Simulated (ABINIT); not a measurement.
# Excitons of GeS (Pnma): kernels and approximations, part 3 of 4

Aim: the absorption spectrum of GeS (Pnma) with electron-hole interaction, and what each part of the kernel does.

ABINIT 10.8.3; PBE and many-body steps on it, plane waves. Known limits of the many-body steps: not at the basis limit; no spin-orbit coupling; coarse k mesh; bindings not settled in the k mesh.

So far. Step 10 (k mesh (2×6×4)): The lowest state lies at 1.533 eV, 0.157 eV under the direct gap. Step 11 (Empty states on the mesh, 4×6×6 mesh, 70 bands): On this mesh the gap is 1.131 eV.

### 12. k mesh (4×6×6)

This step: Bethe-Salpeter equation on PBE with a scissors shift, plane waves, norm-conserving pseudopotentials.

File run.abi:

```
acell 3*1.0 Angstrom
rprim 
  10.481000000000 0.000000000000 0.000000000000
  0.000000000000 3.646000000000 0.000000000000
  0.000000000000 0.000000000000 4.299000000000
ntypat 2
znucl 32 16
natom 8
typat 1 1 1 1 2 2 2 2
xred 
  0.122100000000 0.250000000000 0.127700000000
  0.377900000000 0.750000000000 0.627700000000
  0.622100000000 0.250000000000 0.372300000000
  0.877900000000 0.750000000000 0.872300000000
  0.849500000000 0.250000000000 0.502300000000
  0.650500000000 0.750000000000 0.002300000000
  0.349500000000 0.250000000000 0.997700000000
  0.150500000000 0.750000000000 0.497700000000
pp_dirpath "pseudos"
pseudos "Ge.upf, S.upf"
ecut 56
ngkpt 4 6 6
nshiftk 1
shiftk 0 0 0
kptopt 1
chksymbreak 0
istwfk *1
occopt 1
irdwfk 1
optdriver 99
bs_calctype 1
mbpt_sciss 0.559 eV
bs_loband 55
nband 57
bs_exchange_term 1
bs_coulomb_term 21
bs_coupling 0
bs_algorithm 1
bs_freq_mesh 0 5 0.05 eV
zcut 0.1 eV
ecuteps 3
ecutwfn 28
inclvkb 2
mdf_epsinf 11.84
irdden 1
indata_prefix "in"
outdata_prefix "out"
tmpdata_prefix "tmp"
```

Run with:

```console
$ OMP_NUM_THREADS=1 mpirun -n 8 abinit run.abi > log
```

Numbers of over 12 decimals in the logs are rounded to 6 here.

What it wrote:

```text
.Version 10.8.3 of ABINIT. v10.8.2 released Aug 2026.

 Symmetries : space group Pn m a (# 62); Bravais oP (primitive ortho.)
[... echo of the input left out ...]
== DATASET  1 ==================================================================
-   mpi_nproc: 8, omp_nthreads: 1 (-1 if OMP is not activated)

--- !DatasetInfo
iteration_state: {dtset: 1, }
dimensions: {natom: 8, nkpt: 48, mband: 57, nsppol: 1, nspinor: 1, nspden: 1, mpw: 7880, }
cutoff_energies: {ecut:  28.0, pawecutdg:  -1.0, }
[...]
Writing KS-RPA macroscopic dielectric function without local fields to file: out_RPA_NLF_MDF
 Writing GW-RPA macroscopic dielectric function without local fields to file: out_GW_NLF_MDF
 Writing EXC Macroscopic dielectric function to file: out_EXC_MDF

== END DATASET(S) ==============================================================
================================================================================

 -outvars: echo values of variables after computation  --------
           etotal      0.0000000000E+00
            nband          57
             nkpt          48
          spgroup          62
 [... the other variables as echoed above ...]

 Calculation completed.
```

Elapsed: 51 s, on 8 MPI ranks of Arm Neoverse V2, shared host; peak memory 9.2 GiB; 6.8 min of CPU time.

This step gave:

```
direct gap of the transition levels                            : 1.690 eV
transitions in the window                                      : 288
first strong exciton (over a fiftieth of the strongest listed) : 1.593 eV
lowest state                                                   : 1.593 eV
binding of the lowest state below the direct gap               : 0.09668 eV
Coulomb term of one mesh cell                                  : 0.1204 eV
```

The binding is 0.80 times the screened Coulomb term of one mesh cell (0.12 eV), so it is not shown settled.

The lowest state lies at 1.593 eV, 0.097 eV under the direct gap.

The ε₂ has structure finer than the step of the table below, so its rows give means over 0.5 eV, whole bins alone (the curve runs from 0 to 5 eV). Peaks (eV: height): BSE 2.30: 7.09, 2.90: 5.91, 4.10: 2.43; no electron-hole interaction 2.40: 7.07, 3.00: 6.36, 4.15: 2.46; Kohn-Sham, no shift 1.85: 7.13, 2.45: 6.36, 3.60: 2.52.

Mean over the three Cartesian directions of q; broadening 0.1 eV; transition window only. Limits: finite bands, cutoff and mesh; no spin-orbit coupling; exciton not shown settled in the k mesh. The ε₂ by photon energy; means over each step:

```
photon energy (eV)     BSE  no electron-hole interaction  Kohn-Sham, no shift
               0.5  0.0367                        0.0318               0.0713
               1.0  0.0994                        0.0828                0.254
               1.5   0.320                         0.230                 2.30
               2.0    2.99                          1.70                 5.84
               2.5    5.64                          5.88                 5.11
               3.0    4.68                          5.27                 2.38
               3.5    2.32                          2.65                 1.69
               4.0    1.70                          1.73                0.478
               4.5   0.460                         0.575                0.328
```

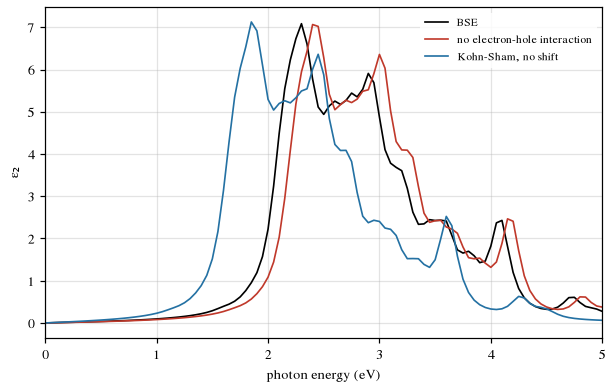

ε₂, plotted against photon energy.

The window of bands is narrower than in the first exciton run, so this row is not like for like with it.

### 13. Empty states on the mesh, 4×8×6 mesh, 70 bands

This step: DFT, PBE, plane waves, norm-conserving pseudopotentials.

run.abi, as its differences from that of step 12:

```diff
@@ -21,3 +21,3 @@
 ecut 56
-ngkpt 4 6 6
+ngkpt 4 8 6
 nshiftk 1
@@ -26,21 +26,10 @@
 chksymbreak 0
+iscf -2
+irdden 1
 istwfk *1
-occopt 1
-irdwfk 1
-optdriver 99
-bs_calctype 1
-mbpt_sciss 0.559 eV
-bs_loband 55
-nband 57
-bs_exchange_term 1
-bs_coulomb_term 21
-bs_coupling 0
-bs_algorithm 1
-bs_freq_mesh 0 5 0.05 eV
-zcut 0.1 eV
-ecuteps 3
-ecutwfn 28
-inclvkb 2
-mdf_epsinf 11.84
-irdden 1
+nband 70
+nbdbuf 6
+tolwfr 1e-09
+nstep 60
+prtvol 0
 indata_prefix "in"
```

What it wrote:

```text
.Version 10.8.3 of ABINIT. v10.8.2 released Aug 2026.

 Symmetries : space group Pn m a (# 62); Bravais oP (primitive ortho.)
[... echo of the input left out ...]
== DATASET  1 ==================================================================
-   mpi_nproc: 8, omp_nthreads: 1 (-1 if OMP is not activated)

--- !DatasetInfo
iteration_state: {dtset: 1, }
dimensions: {natom: 8, nkpt: 60, mband: 70, nsppol: 1, nspinor: 1, nspden: 1, mpw: 22250, }
cutoff_energies: {ecut:  56.0, pawecutdg:  -1.0, }
[...]
0.07115    0.08517    0.11823    0.12356    0.13827    0.16813    0.16843    0.19930
   0.24085    0.29428    0.30193    0.31183    0.31564    0.32459    0.34494    0.37287
   0.40147    0.42485    0.42883    0.43999    0.44894    0.48734
 prteigrs : prtvol=0 or 1, do not print more k-points.

== END DATASET(S) ==============================================================
================================================================================

 -outvars: echo values of variables after computation  --------
            nband          70
             nkpt          60
          spgroup          62
 [... the other variables as echoed above ...]

 Calculation completed.
```

The job ended after 5.5 min (8 MPI ranks; peak memory 2.4 GiB; 44 min of CPU time).

Numbers from this step:

| Quantity | Value |
| --- | --- |
| gap | 1.131 eV |
| k of the valence top | 0, 0, 0 |
| k of the conduction bottom | 0, 0, 0 |
| least direct gap | 1.131 eV |
| k points computed | 60 |
| lowest point of the top converged band, above the valence top | 2.666 eV |

On this mesh the gap is 1.131 eV.

### 14. k mesh (4×8×6)

This step: Bethe-Salpeter equation on PBE with a scissors shift, plane waves, norm-conserving pseudopotentials.

run.abi, as its differences from that of step 13:

```diff
@@ -26,10 +26,21 @@
 chksymbreak 0
-iscf -2
+istwfk *1
+occopt 1
+irdwfk 1
+optdriver 99
+bs_calctype 1
+mbpt_sciss 0.559 eV
+bs_loband 55
+nband 57
+bs_exchange_term 1
+bs_coulomb_term 21
+bs_coupling 0
+bs_algorithm 1
+bs_freq_mesh 0 5 0.05 eV
+zcut 0.1 eV
+ecuteps 3
+ecutwfn 28
+inclvkb 2
+mdf_epsinf 11.84
 irdden 1
-istwfk *1
-nband 70
-nbdbuf 6
-tolwfr 1e-09
-nstep 60
-prtvol 0
 indata_prefix "in"
```

What it wrote:

```text
.Version 10.8.3 of ABINIT. v10.8.2 released Aug 2026.

 Symmetries : space group Pn m a (# 62); Bravais oP (primitive ortho.)
[... echo of the input left out ...]
== DATASET  1 ==================================================================
-   mpi_nproc: 8, omp_nthreads: 1 (-1 if OMP is not activated)

--- !DatasetInfo
iteration_state: {dtset: 1, }
dimensions: {natom: 8, nkpt: 60, mband: 57, nsppol: 1, nspinor: 1, nspden: 1, mpw: 7888, }
cutoff_energies: {ecut:  28.0, pawecutdg:  -1.0, }
[...]
Writing KS-RPA macroscopic dielectric function without local fields to file: out_RPA_NLF_MDF
 Writing GW-RPA macroscopic dielectric function without local fields to file: out_GW_NLF_MDF
 Writing EXC Macroscopic dielectric function to file: out_EXC_MDF

== END DATASET(S) ==============================================================
================================================================================

 -outvars: echo values of variables after computation  --------
           etotal      0.0000000000E+00
            nband          57
             nkpt          60
          spgroup          62
 [... the other variables as echoed above ...]

 Calculation completed.
```

It took 65 s on 8 MPI ranks; peak memory 11 GiB.

This step gave:

```
direct gap of the transition levels                            : 1.690 eV
transitions in the window                                      : 384
first strong exciton (over a fiftieth of the strongest listed) : 1.826 eV
lowest state                                                   : 1.592 eV
binding of the lowest state below the direct gap               : 0.09787 eV
Coulomb term of one mesh cell                                  : 0.1094 eV
```

The binding is 0.89 times the screened Coulomb term of one mesh cell (0.11 eV), so it is not shown settled.

The lowest state lies at 1.592 eV, 0.098 eV under the direct gap.

The window of bands is narrower than in the first exciton run, so this row is not like for like with it.

### 15. Empty states on the mesh, 4×10×8 mesh, 70 bands

This step: DFT, PBE, plane waves, norm-conserving pseudopotentials.

run.abi, as its differences from that of step 14:

```diff
@@ -21,3 +21,3 @@
 ecut 56
-ngkpt 4 8 6
+ngkpt 4 10 8
 nshiftk 1
@@ -26,21 +26,10 @@
 chksymbreak 0
+iscf -2
+irdden 1
 istwfk *1
-occopt 1
-irdwfk 1
-optdriver 99
-bs_calctype 1
-mbpt_sciss 0.559 eV
-bs_loband 55
-nband 57
-bs_exchange_term 1
-bs_coulomb_term 21
-bs_coupling 0
-bs_algorithm 1
-bs_freq_mesh 0 5 0.05 eV
-zcut 0.1 eV
-ecuteps 3
-ecutwfn 28
-inclvkb 2
-mdf_epsinf 11.84
-irdden 1
+nband 70
+nbdbuf 6
+tolwfr 1e-09
+nstep 60
+prtvol 0
 indata_prefix "in"
```

What it wrote:

```text
.Version 10.8.3 of ABINIT. v10.8.2 released Aug 2026.

 Symmetries : space group Pn m a (# 62); Bravais oP (primitive ortho.)
[... echo of the input left out ...]
== DATASET  1 ==================================================================
-   mpi_nproc: 8, omp_nthreads: 1 (-1 if OMP is not activated)

--- !DatasetInfo
iteration_state: {dtset: 1, }
dimensions: {natom: 8, nkpt: 90, mband: 70, nsppol: 1, nspinor: 1, nspden: 1, mpw: 22260, }
cutoff_energies: {ecut:  56.0, pawecutdg:  -1.0, }
[...]
0.07115    0.08517    0.11823    0.12356    0.13827    0.16813    0.16843    0.19930
   0.24085    0.29428    0.30193    0.31183    0.31564    0.32459    0.34494    0.37287
   0.40147    0.42485    0.42883    0.43999    0.44894    0.48734
 prteigrs : prtvol=0 or 1, do not print more k-points.

== END DATASET(S) ==============================================================
================================================================================

 -outvars: echo values of variables after computation  --------
            nband          70
             nkpt          90
          spgroup          62
 [... the other variables as echoed above ...]

 Calculation completed.
```

The job ended after 8.1 min (8 MPI ranks; peak memory 3.1 GiB; 65 min of CPU time).

This step gave:

- gap: 1.131 eV
- k of the valence top: 0, 0, 0
- k of the conduction bottom: 0, 0, 0
- least direct gap: 1.131 eV
- k points computed: 90
- lowest point of the top converged band, above the valence top: 2.666 eV

On this mesh the gap is 1.131 eV.

### 16. k mesh (4×10×8)

This step: Bethe-Salpeter equation on PBE with a scissors shift, plane waves, norm-conserving pseudopotentials.

run.abi, as its differences from that of step 15:

```diff
@@ -26,10 +26,21 @@
 chksymbreak 0
-iscf -2
+istwfk *1
+occopt 1
+irdwfk 1
+optdriver 99
+bs_calctype 1
+mbpt_sciss 0.559 eV
+bs_loband 55
+nband 57
+bs_exchange_term 1
+bs_coulomb_term 21
+bs_coupling 0
+bs_algorithm 1
+bs_freq_mesh 0 5 0.05 eV
+zcut 0.1 eV
+ecuteps 3
+ecutwfn 28
+inclvkb 2
+mdf_epsinf 11.84
 irdden 1
-istwfk *1
-nband 70
-nbdbuf 6
-tolwfr 1e-09
-nstep 60
-prtvol 0
 indata_prefix "in"
```

What it wrote:

```text
.Version 10.8.3 of ABINIT. v10.8.2 released Aug 2026.

 Symmetries : space group Pn m a (# 62); Bravais oP (primitive ortho.)
[... echo of the input left out ...]
== DATASET  1 ==================================================================
-   mpi_nproc: 8, omp_nthreads: 1 (-1 if OMP is not activated)

--- !DatasetInfo
iteration_state: {dtset: 1, }
dimensions: {natom: 8, nkpt: 90, mband: 57, nsppol: 1, nspinor: 1, nspden: 1, mpw: 7880, }
cutoff_energies: {ecut:  28.0, pawecutdg:  -1.0, }
[...]
Writing KS-RPA macroscopic dielectric function without local fields to file: out_RPA_NLF_MDF
 Writing GW-RPA macroscopic dielectric function without local fields to file: out_GW_NLF_MDF
 Writing EXC Macroscopic dielectric function to file: out_EXC_MDF

== END DATASET(S) ==============================================================
================================================================================

 -outvars: echo values of variables after computation  --------
           etotal      0.0000000000E+00
            nband          57
             nkpt          90
          spgroup          62
 [... the other variables as echoed above ...]

 Calculation completed.
```

It took 1.8 min on 8 MPI ranks; peak memory 17 GiB; 15 min of CPU time.

This step gave:

- direct gap of the transition levels: 1.690 eV
- transitions in the window: 640
- first strong exciton (over a fiftieth of the strongest listed): 1.598 eV
- lowest state: 1.598 eV
- binding of the lowest state below the direct gap: 0.09223 eV
- Coulomb term of one mesh cell: 0.09224 eV

The binding is 1.00 times the screened Coulomb term of one mesh cell (0.09 eV), so it is not shown settled.

The lowest state lies at 1.598 eV, 0.092 eV under the direct gap.

The window of bands is narrower than in the first exciton run, so this row is not like for like with it.

### 17. Empty states on the mesh, 4×10×10 mesh, 70 bands

This step: DFT, PBE, plane waves, norm-conserving pseudopotentials.

run.abi, as its differences from that of step 16:

```diff
@@ -21,3 +21,3 @@
 ecut 56
-ngkpt 4 10 8
+ngkpt 4 10 10
 nshiftk 1
@@ -26,21 +26,10 @@
 chksymbreak 0
+iscf -2
+irdden 1
 istwfk *1
-occopt 1
-irdwfk 1
-optdriver 99
-bs_calctype 1
-mbpt_sciss 0.559 eV
-bs_loband 55
-nband 57
-bs_exchange_term 1
-bs_coulomb_term 21
-bs_coupling 0
-bs_algorithm 1
-bs_freq_mesh 0 5 0.05 eV
-zcut 0.1 eV
-ecuteps 3
-ecutwfn 28
-inclvkb 2
-mdf_epsinf 11.84
-irdden 1
+nband 70
+nbdbuf 6
+tolwfr 1e-09
+nstep 60
+prtvol 0
 indata_prefix "in"
```

What it wrote:

```text
.Version 10.8.3 of ABINIT. v10.8.2 released Aug 2026.

 Symmetries : space group Pn m a (# 62); Bravais oP (primitive ortho.)
[... echo of the input left out ...]
== DATASET  1 ==================================================================
-   mpi_nproc: 8, omp_nthreads: 1 (-1 if OMP is not activated)

--- !DatasetInfo
iteration_state: {dtset: 1, }
dimensions: {natom: 8, nkpt: 108, mband: 70, nsppol: 1, nspinor: 1, nspden: 1, mpw: 22260, }
cutoff_energies: {ecut:  56.0, pawecutdg:  -1.0, }
[...]
0.07115    0.08517    0.11823    0.12356    0.13827    0.16813    0.16843    0.19930
   0.24085    0.29428    0.30193    0.31183    0.31564    0.32459    0.34494    0.37287
   0.40147    0.42485    0.42883    0.43999    0.44894    0.48734
 prteigrs : prtvol=0 or 1, do not print more k-points.

== END DATASET(S) ==============================================================
================================================================================

 -outvars: echo values of variables after computation  --------
            nband          70
             nkpt         108
          spgroup          62
 [... the other variables as echoed above ...]

 Calculation completed.
```

The job ended after 9.3 min (8 MPI ranks; peak memory 3.5 GiB; 75 min of CPU time).

This step gave:

```
gap                                                           : 1.126 eV
k of the valence top                                          : 0, 0, 0.3
k of the conduction bottom                                    : 0, 0, 0
least direct gap                                              : 1.131 eV
k points computed                                             : 108
lowest point of the top converged band, above the valence top : 2.662 eV
```

On this mesh the gap is 1.126 eV.

### 18. k mesh (4×10×10)

This step: Bethe-Salpeter equation on PBE with a scissors shift, plane waves, norm-conserving pseudopotentials.

run.abi, as its differences from that of step 17:

```diff
@@ -26,10 +26,21 @@
 chksymbreak 0
-iscf -2
+istwfk *1
+occopt 1
+irdwfk 1
+optdriver 99
+bs_calctype 1
+mbpt_sciss 0.559 eV
+bs_loband 55
+nband 57
+bs_exchange_term 1
+bs_coulomb_term 21
+bs_coupling 0
+bs_algorithm 1
+bs_freq_mesh 0 5 0.05 eV
+zcut 0.1 eV
+ecuteps 3
+ecutwfn 28
+inclvkb 2
+mdf_epsinf 11.84
 irdden 1
-istwfk *1
-nband 70
-nbdbuf 6
-tolwfr 1e-09
-nstep 60
-prtvol 0
 indata_prefix "in"
```

What it wrote:

```text
.Version 10.8.3 of ABINIT. v10.8.2 released Aug 2026.

 Symmetries : space group Pn m a (# 62); Bravais oP (primitive ortho.)
[... echo of the input left out ...]
== DATASET  1 ==================================================================
-   mpi_nproc: 8, omp_nthreads: 1 (-1 if OMP is not activated)

--- !DatasetInfo
iteration_state: {dtset: 1, }
dimensions: {natom: 8, nkpt: 108, mband: 57, nsppol: 1, nspinor: 1, nspden: 1, mpw: 7880, }
cutoff_energies: {ecut:  28.0, pawecutdg:  -1.0, }
[...]
Writing KS-RPA macroscopic dielectric function without local fields to file: out_RPA_NLF_MDF
 Writing GW-RPA macroscopic dielectric function without local fields to file: out_GW_NLF_MDF
 Writing EXC Macroscopic dielectric function to file: out_EXC_MDF

== END DATASET(S) ==============================================================
================================================================================

 -outvars: echo values of variables after computation  --------
           etotal      0.0000000000E+00
            nband          57
             nkpt         108
          spgroup          62
 [... the other variables as echoed above ...]

 Calculation completed.
```

Run time: 2.3 min. Hardware: 8 MPI ranks; peak memory 20 GiB.

Numbers from this step:

```
direct gap of the transition levels                            : 1.690 eV
transitions in the window                                      : 800
first strong exciton (over a fiftieth of the strongest listed) : 1.601 eV
lowest state                                                   : 1.601 eV
binding of the lowest state below the direct gap               : 0.08860 eV
Coulomb term of one mesh cell                                  : 0.08563 eV
```

The binding is 1.0 times the screened Coulomb term of one mesh cell (0.09 eV), so it is not shown settled.

The lowest state lies at 1.601 eV, 0.089 eV under the direct gap.

The ε₂ has structure finer than the step of the table below, so its rows give means over 0.5 eV, whole bins alone (the curve runs from 0 to 5 eV). Peaks (eV: height): BSE 2.30: 6.00, 2.75: 7.29; no electron-hole interaction 2.45: 6.25, 2.85: 7.55; Kohn-Sham, no shift 1.85: 6.22, 2.30: 7.56.

Mean over the three Cartesian directions of q; broadening 0.1 eV; transition window only. Limits: finite bands, cutoff and mesh; no spin-orbit coupling; exciton not shown settled in the k mesh. Table of ε₂ by photon energy; means over each step:

```csv
photon energy (eV),BSE,no electron-hole interaction,"Kohn-Sham, no shift"
0.5,0.0371,0.0318,0.0707
1.0,0.100,0.0825,0.256
1.5,0.333,0.229,2.13
2.0,2.82,1.65,5.67
2.5,5.82,5.41,6.06
3.0,5.38,6.45,2.44
3.5,2.40,2.61,1.44
4.0,1.36,1.60,0.804
4.5,0.745,0.850,0.240
```

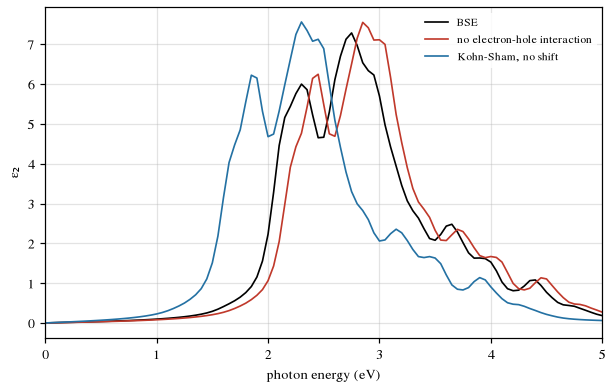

ε₂ against photon energy.

The window of bands is narrower than in the first exciton run, so this row is not like for like with it.

(Part 3 of 4 ends here.)

[Paths, hosts, dates, memory and timing lines, banners, echoed tables and standing remarks are left out of the program output.]

[Logs are printed without paths, hosts, clocks, repeated set-up lines and the standing remarks that a program may print on its own settings, such as how far it seeks lower states.]

[Runs of the session that timed out or met a known fault of the program may be left out.]

[Hosts, paths, dates, database ids (printed as entryN), source tags and the programs' standing remarks are cut or masked in the printed files.]

[G0W0 gaps are taken among the corrected bands and points alone; a level outside them can change the order at an edge.]

[Where the unnamed code stands beside ABINIT at settings called matched, ABINIT's density can come from a denser mesh and the files from another edition; pairs whose starting gaps differed by over 0.03 eV were left out, so agreement reads better than it is.]
